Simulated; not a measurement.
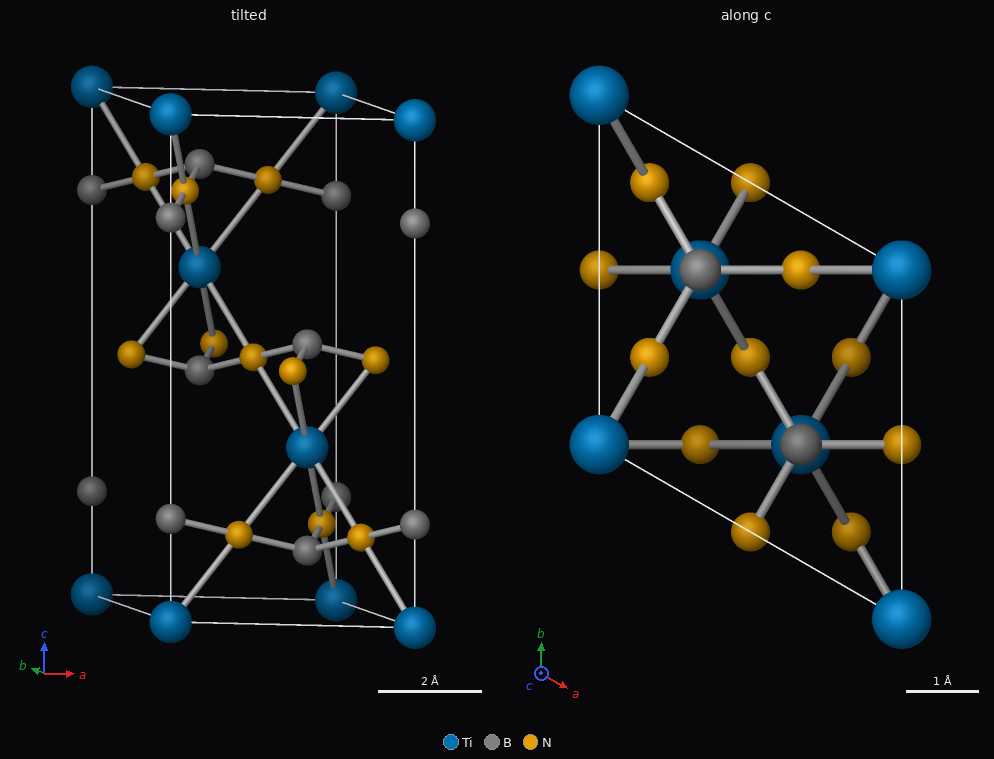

A ball-and-stick rendering, viewed slightly off an axis and along the c axis. The lines enclose the conventional unit cell; boundary atoms appear with their images. Cell: a = 4.89 Å, b = 4.89 Å, c = 10.02 Å, α = 90.00°, β = 90.00°, γ = 120.00°.

Starting structure: a structure type filled with these elements by a generator (whether the compound takes this form wasn't checked). Earlier steps of the study may have refined or changed the cell and positions. It went into a calculation with the program.

Explain the picture.

Answer. The structure is one of TiB2N3. Its lattice is rhombohedral (trigonal R), its space group R-3m (No. 166). It has 18 atoms to the cell (3 Ti, 6 B, 9 N). The B atoms are each bonded to three N at about 1.5 Å. The coordination shell of N holds two Ti and two B (about 2.2 Å to Ti, 1.5 Å to B). The bonds build a three-dimensional framework.

Computed with an electronic-structure code, DFT PBE, scalar-relativistic, plane waves, PAW. Settings: a plane-wave cutoff of 420 eV, k-points about 0.13 Å⁻¹ apart, Gaussian smearing of 0.1 eV, no spin polarisation.

How large a gap does the method give, if there is one?

Answer. A metal: bands cross the Fermi level.

State the Bader charges by element.

Answer. Ti +1.73 e; B +2.07 e; N -1.95 e.

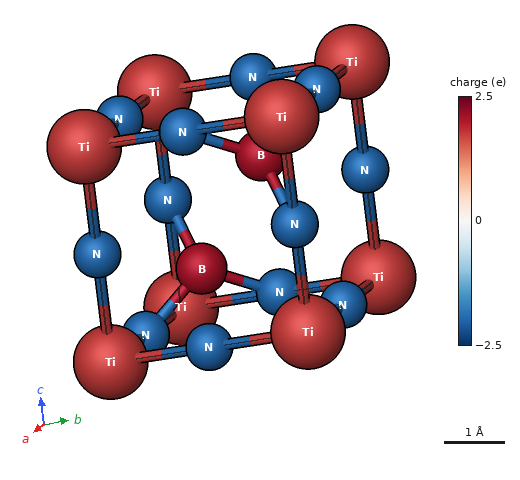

The atoms coloured by those charges. The run's cell of 6 atoms is drawn, so axes and origin can differ from the first picture.

Does the calculation find this structure at rest?

Answer. Yes. All forces vanish to within 0.01 eV/Å. The pressure is 0.0 GPa, close to zero.

The PBE single point behind this (6 atoms in its input) took 1.8 min of wall time on one thread of Arm Neoverse V2, with a peak memory of 0.7 GiB. Launch command: `dft run input.yaml --threads 1 --pin off --max-ram 2560MiB --backend cpu --events-out ev --progress --plain --runs-dir out`. The host was shared with other jobs. The program was a development build.
